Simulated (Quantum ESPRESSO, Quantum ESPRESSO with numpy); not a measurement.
# Band extrema and thermoelectric coefficients of Si, part 2 of 2

Aim: where do the bands of Si have their extrema, how heavy are electrons and holes, and what Seebeck coefficient follows?

Quantum ESPRESSO 7.5; DFT PBEsol, scalar-relativistic, plane waves, GBRV ultrasoft pseudopotentials.

So far. Step 6 (Bands along a path): On this path the gap is indirect, 0.47 eV, with the valence top at Γ and the conduction bottom between Γ and X. The least direct gap is 2.52 eV. Step 9 (Curvature at the band edges): The refined gap is 0.466 eV, 11 meV under the value on the ground-state mesh, which misses an extremum. The valence top is threefold here, which spin–orbit coupling would split.

## Step 10: Transport from the interpolated bands

The bands are interpolated by star functions and summed on a fine mesh. With rigid bands and one relaxation time τ, the Seebeck coefficient is free of τ and the conductivities scale with it.

This step: DFT PBEsol, scalar-relativistic, plane waves, GBRV ultrasoft pseudopotentials (Quantum ESPRESSO with numpy post-processing).

This step gave:

```
hole density-of-states mass at 300 K     : 0.96 m_e, all valleys
electron density-of-states mass at 300 K : 1.07 m_e, all valleys; rough where light
gap used                                 : 0.4655 eV
```

Rigid bands, constant relaxation time; rows that the mesh does not resolve are left out; x, y and z agree. Transport, by row, the first 40 of 48 rows:

| T (K) | doping (cm^-3, + holes) | mu - E_VBM (eV) | S x (uV/K) | sigma/tau x (1/(Ω m s)) | kappa_e/tau x (W/(m K s)) | S² sigma/tau x (W/(m K² s)) | R_H, B along z (cm³/C) | Lorenz number (1e-8 V²/K²) | conductivity mass (m_e) | minority/majority carriers | mean S with tau ~ 1/DOS (uV/K) |
| --- | --- | --- | --- | --- | --- | --- | --- | --- | --- | --- | --- |
| 300 | -1.00e21 | 0.7295 | -46.9 | 8.15e19 | 5.73e14 | 1.79e11 | -0.00382 | 2.35 | 0.346 | 1.30e-14 | -30.9 |
| 300 | -3.00e20 | 0.599 | -80.6 | 2.69e19 | 1.90e14 | 1.74e11 | -0.0156 | 2.35 | 0.315 | 6.80e-12 | -36.1 |
| 300 | -1.00e20 | 0.5258 | -135.1 | 9.63e18 | 6.03e13 | 1.76e11 | -0.0521 | 2.09 | 0.293 | 3.50e-10 | -93.1 |
| 300 | -3.00e19 | 0.4758 | -224.2 | 2.96e18 | 1.68e13 | 1.49e11 | -0.178 | 1.89 | 0.286 | 8.00e-9 | -184 |
| 300 | -1.00e19 | 0.4419 | -315 | 9.90e17 | 5.42e12 | 9.83e10 | -0.536 | 1.82 | 0.285 | 8.90e-8 | -274.8 |
| 300 | -3.00e18 | 0.4089 | -417.5 | 2.98e17 | 1.61e12 | 5.19e10 | -1.79 | 1.8 | 0.284 | 1.10e-6 | -377.1 |
| 300 | -1.00e18 | 0.3799 | -511.8 | 9.92e16 | 5.34e11 | 2.60e10 | -5.36 | 1.79 | 0.284 | 9.80e-6 | -471.4 |
| 300 | -1.00e17 | 0.3202 | -708.1 | 9.94e15 | 6.47e10 | 4.99e9 | -53.4 | 2.17 | 0.284 | 9.90e-4 | -667.4 |
| 300 | 1.00e17 | 0.1412 | 722.5 | 9.30e15 | 6.99e10 | 4.86e9 | 62 | 2.51 | 0.303 | 9.90e-4 | 632.5 |
| 300 | 1.00e18 | 0.0814 | 526.6 | 9.30e16 | 5.78e11 | 2.58e10 | 6.21 | 2.07 | 0.303 | 9.80e-6 | 436.4 |
| 300 | 3.00e18 | 0.0523 | 432.8 | 2.80e17 | 1.73e12 | 5.25e10 | 2.06 | 2.06 | 0.302 | 1.10e-6 | 343.2 |
| 300 | 1.00e19 | 0.0189 | 331.8 | 9.44e17 | 5.73e12 | 1.04e11 | 0.611 | 2.02 | 0.299 | 8.70e-8 | 244.7 |
| 300 | 3.00e19 | -0.0153 | 243.8 | 2.89e18 | 1.68e13 | 1.72e11 | 0.198 | 1.94 | 0.292 | 7.70e-9 | 166.2 |
| 300 | 1.00e20 | -0.0622 | 152.9 | 9.80e18 | 5.43e13 | 2.29e11 | 0.0555 | 1.85 | 0.288 | 3.80e-10 | 109.6 |
| 300 | 3.00e20 | -0.1303 | 76 | 2.82e19 | 1.73e14 | 1.63e11 | 0.017 | 2.04 | 0.3 | 9.10e-12 | 60.8 |
| 300 | 1.00e21 | -0.2892 | 33.5 | 7.91e19 | 5.74e14 | 8.90e10 | 0.00461 | 2.42 | 0.356 | 5.80e-15 | 14.5 |
| 600 | -1.00e21 | 0.7203 | -88.2 | 8.10e19 | 1.09e15 | 6.30e11 | -0.00382 | 2.24 | 0.348 | 7.40e-8 | -55 |
| 600 | -3.00e20 | 0.5764 | -149.7 | 2.60e19 | 3.41e14 | 5.83e11 | -0.0148 | 2.18 | 0.325 | 4.00e-6 | -91.6 |
| 600 | -1.00e20 | 0.489 | -223.9 | 9.05e18 | 1.14e14 | 4.54e11 | -0.0478 | 2.1 | 0.311 | 6.50e-5 | -163.3 |
| 600 | -3.00e19 | 0.4148 | -318.7 | 2.77e18 | 3.59e13 | 2.81e11 | -0.163 | 2.16 | 0.306 | 9.10e-4 | -258.7 |
| 600 | -1.00e19 | 0.3548 | -401 | 9.41e17 | 1.86e13 | 1.51e11 | -0.477 | 3.3 | 0.302 | 0.0086 | -341.9 |
| 600 | -3.00e18 | 0.2954 | -412.1 | 3.29e17 | 2.53e13 | 5.59e10 | -1.17 | 12.8 | - | 0.084 | -359.6 |
| 600 | -1.00e18 | 0.2572 | -240.7 | 1.99e17 | 3.78e13 | 1.16e10 | -1 | 31.6 | - | 0.36 | -207.9 |
| 600 | -1.00e17 | 0.2338 | -25.2 | 1.77e17 | 4.20e13 | 1.13e8 | 0.00344 | 39.6 | - | 0.9 | -16 |
| 600 | 1.00e17 | 0.2283 | 30.3 | 1.77e17 | 4.20e13 | 1.63e8 | 0.291 | 39.5 | - | 0.9 | 33.2 |
| 600 | 1.00e18 | 0.2049 | 245 | 2.00e17 | 3.76e13 | 1.20e10 | 1.26 | 31.3 | - | 0.36 | 222.2 |
| 600 | 3.00e18 | 0.1667 | 414.7 | 3.31e17 | 2.47e13 | 5.69e10 | 1.31 | 12.5 | - | 0.084 | 367.3 |
| 600 | 1.00e19 | 0.1074 | 402.4 | 9.48e17 | 1.68e13 | 1.54e11 | 0.526 | 2.95 | 0.3 | 0.0086 | 347.4 |
| 600 | 3.00e19 | 0.0476 | 318.9 | 2.80e18 | 3.04e13 | 2.85e11 | 0.179 | 1.81 | 0.302 | 9.10e-4 | 266.7 |
| 600 | 1.00e20 | -0.0262 | 219.5 | 9.25e18 | 9.58e13 | 4.46e11 | 0.0526 | 1.73 | 0.305 | 6.60e-5 | 177.4 |
| 600 | 3.00e20 | -0.1147 | 134 | 2.67e19 | 3.04e14 | 4.80e11 | 0.0167 | 1.89 | 0.316 | 4.00e-6 | 102.5 |
| 600 | 1.00e21 | -0.2806 | 68.1 | 7.84e19 | 1.07e15 | 3.64e11 | 0.00464 | 2.27 | 0.359 | 4.80e-8 | 36.6 |
| 900 | -1.00e21 | 0.7035 | -123.6 | 8.04e19 | 1.56e15 | 1.23e12 | -0.00377 | 2.15 | 0.35 | 1.90e-5 | -81 |
| 900 | -3.00e20 | 0.541 | -199.8 | 2.53e19 | 4.89e14 | 1.01e12 | -0.014 | 2.14 | 0.334 | 5.20e-4 | -138.4 |
| 900 | -1.00e20 | 0.433 | -276.9 | 8.76e18 | 2.09e14 | 6.71e11 | -0.0432 | 2.66 | 0.324 | 0.0062 | -210.8 |
| 900 | -3.00e19 | 0.3361 | -314.5 | 3.00e18 | 2.07e14 | 2.97e11 | -0.113 | 7.67 | - | 0.068 | -249.6 |
| 900 | -1.00e19 | 0.2739 | -202.5 | 1.73e18 | 3.01e14 | 7.10e10 | -0.107 | 19.3 | - | 0.33 | -151 |
| 900 | -3.00e18 | 0.2436 | -73.8 | 1.52e18 | 3.35e14 | 8.29e9 | -0.0276 | 24.5 | - | 0.7 | -39.4 |
| 900 | -1.00e18 | 0.2345 | -28.4 | 1.50e18 | 3.39e14 | 1.21e9 | 0.00479 | 25.1 | - | 0.89 | -0.7 |
| 900 | -1.00e17 | 0.2303 | -7.5 | 1.50e18 | 3.39e14 | 83600000 | 0.0198 | 25.1 | - | 0.99 | 17 |

Mean of the diagonal. Table of Seebeck coefficient by p-type doping:

| p-type doping (cm^-3) | 300 K (μV/K) | 600 K (μV/K) | 900 K (μV/K) |
| --- | --- | --- | --- |
| 1.0e17 | 722 | 30.3 | -2.8 |
| 1.0e18 | 527 | 245 | 18.1 |
| 3.0e18 | 433 | 415 | 63.4 |
| 1.0e19 | 332 | 402 | 191 |
| 3.0e19 | 244 | 319 | 300 |
| 1.0e20 | 153 | 220 | 259 |
| 3.0e20 | 76 | 134 | 177 |
| 1.0e21 | 33.5 | 68.1 | 99.8 |

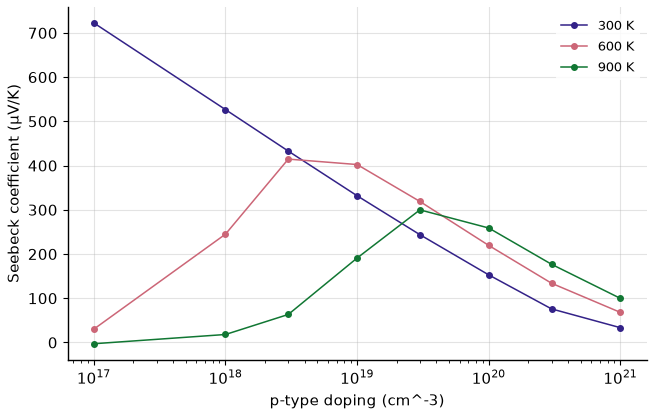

Seebeck coefficient, plotted against p-type doping.

The density of states by energy, zero at the valence-band maximum; read off at these points:

| energy (eV) | density of states (states/eV/cell) |
| --- | --- |
| -1.40 | 1.22 |
| -1.32 | 1.21 |
| -1.24 | 1.17 |
| -1.20 | 1.09 |
| -1.00 | 0.649 |
| -0.80 | 0.479 |
| -0.60 | 0.393 |
| -0.40 | 0.275 |
| -0.20 | 0.173 |
| 0.00 | 0.009 |
| 0.20 | 0 |
| 0.40 | 0 |
| 0.60 | 0.156 |
| 0.80 | 0.307 |
| 1.00 | 0.44 |
| 1.20 | 0.491 |
| 1.40 | 0.623 |
| 1.60 | 0.827 |
| 1.80 | 0.986 |
| 1.84 | 1.17 |
| 1.94 | 1.17 |

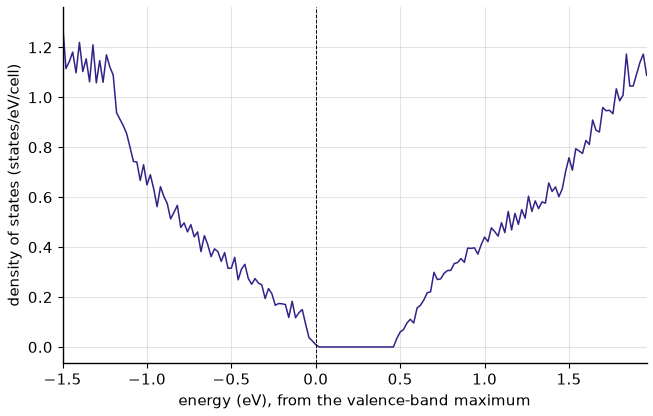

Density of states, plotted against energy.

The hot, lightly doped rows show conduction by both carriers. Its onset is set by the gap, which a semilocal level does not get right.

Settings: bands on 18×18×18 points, 1247 star functions (5 a point), sums on 108×108×108; no shift of the gap.

The thermal density-of-states mass of electrons, 1.1 mₑ, agrees with 1.1 mₑ from the curvature and the valley count.

## Step 11: Outcome

* gap: 0.466 eV, indirect
* valence-band maximum: Γ
* conduction-band minimum: Γ–X at 0.84
* electron masses (mₑ): 0.189, 0.189, 0.941
* electron valleys: 6
* hole masses along [100], from the top branch down (mₑ): 0.26, 0.26, 0.166
* hole masses along [111], from the top branch down (mₑ): 0.656, 0.656, 0.0936
* Seebeck coefficient at 300 K, n-type 1e19 cm⁻³ (x, y, z): -315, -315, -315 µV/K
* Seebeck coefficient at 300 K, p-type 1e19 cm⁻³ (x, y, z): 332, 332, 332 µV/K

Si has an indirect gap of 0.47 eV at this level, from Γ to Γ–X at 0.84, with conductivity masses of 0.26 mₑ (from the curvature) for electrons and 0.30 mₑ (thermal average) for holes. The conduction valley is strongly anisotropic: its heaviest mass is 5.0 times its lightest. The valence top is 3-fold degenerate, so holes have several branches whose masses depend on direction. At 1e20 cm⁻³ and 300 K the power factor over τ is larger for holes, by a factor of 1.3; equal relaxation times are assumed, which favours heavy bands. At low doping and high temperature, carriers excited across this gap cut the Seebeck coefficient and raise the Lorenz number. Between 1e17 and 1e18 cm⁻³ the Seebeck coefficient of holes falls by 196 µV/K, the (k/e) ln 10 = 198 µV/K a decade of a non-degenerate gas. Semilocal functionals usually give gaps that are too small, and light masses that are too light along with them. Without spin–orbit coupling the valence top is threefold; the coupling would split off one band and change the heavy-hole masses.

Calculation against experiment:

| quantity | measured | PBEsol GBRV ultrasoft, Quantum ESPRESSO |
| --- | --- | --- |
| band gap (least gap) (eV) | 1.12 | 0.47 (-0.65 eV) |

Measured values from pmc:6179974 (2018).

Verdict: The band gap is off by -0.65 eV: a clear miss. Local and semilocal functionals usually give gaps below the measured ones. An optical gap can lie under the band gap by the exciton's binding. Zero-point and thermal motion shift the measured gap.

Wall times in the study that this comes from, which may hold more runs than are used here (Quantum ESPRESSO's pw.x, PBEsol, Si, 2 atoms, cutoff 40 Ry), all on 4 MPI ranks of Arm Neoverse V1, shared host:

| run | k-mesh | dense mesh | runs | wall time |
| --- | --- | --- | --- | --- |
| SCF | 6×6×6 | – | 1 | 1.6 s |
| cell relaxation | 10×10×10 | – | 1 | 6.8 s |
| SCF | 10×10×10 | – | 1 | 2.6 s |
| states at fixed density | 18×18×18 | 18×18×18 | 1 | 8.4 s |
| bands at fixed density | – | – | 4 | 1.6 to 7.5 s each |

Each time is that of one step. Some steps read the files of earlier runs, which need not all be listed here.

[Launcher and loader lines and one remark on files are left out of these logs.]

[Logs are printed without paths, hosts, clocks, repeated set-up lines and the standing remarks that a program may print on its own settings, such as how far it seeks lower states.]

[Hosts, paths, dates, database ids (printed as entryN), source tags and the programs' standing remarks are cut or masked in the printed files.]
